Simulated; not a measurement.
System: a (100) slab cut from Ti (Im-3m), of composition Ti5H (not the bulk's), ended by Ti planes, 6 atoms in the cell.

```yaml
crystal:
  lattice:
    - [3.25179, 0.00000, 0.00000]
    - [0.00000, 3.25179, 0.00000]
    - [0.00000, 0.00000, 25.50358]
  atoms:
    - { symbol: Ti, position: [0.50000, 0.50000, 0.33329] }
    - { symbol: Ti, position: [0.00000, 0.00000, 0.39704] }
    - { symbol: Ti, position: [0.50000, 0.50000, 0.45462] }
    - { symbol: Ti, position: [0.00000, 0.00000, 0.51185] }
    - { symbol: Ti, position: [0.50000, 0.50000, 0.57218] }
    - { symbol: H, position: [0.00000, 0.00000, 0.56777] }
```

Level of theory: DFT r2SCAN, scalar-relativistic, plane waves, PAW, no spin polarisation, 9×9×1 k mesh, 500 eV cutoff.

What does the potential across the slab give for the work function?

The work function is 3.88 eV at the right face and 3.24 eV at the left. The vacuum level is 0.64 eV higher at the right than at the left, so the slab carries a dipole along its normal; the ramp in the vacuum, at or near the edge of the plot, is the dipole correction that keeps each side flat. The outermost atoms are 6.1 Å apart, which leaves 19.4 Å of vacuum in a cell 25.5 Å high.

The atoms aren't at rest in this cell (largest force 7.3 eV/Å), so the relaxed material can differ.

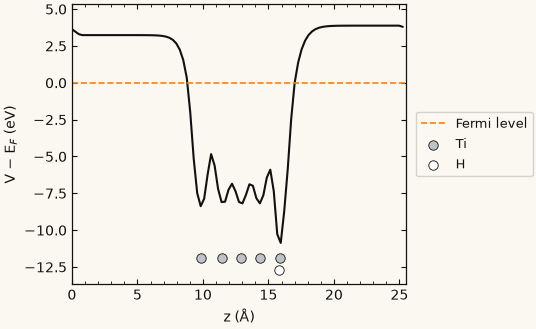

Plane-averaged electrostatic potential energy of an electron across the slab; circles at the bottom mark the heights of the atoms.

Cost: the r2SCAN single point behind this (6 atoms in its input) needed 7.9 s of wall time on 2 threads of AMD EPYC 9R45 (Zen 5), with a peak memory of 0.94 GiB. Command: `dft run input.yaml --threads 2 --pin off --max-ram 5120MiB --backend cpu --events-out ev --progress --plain --runs-dir out`. The host was shared, and the program was a development build.
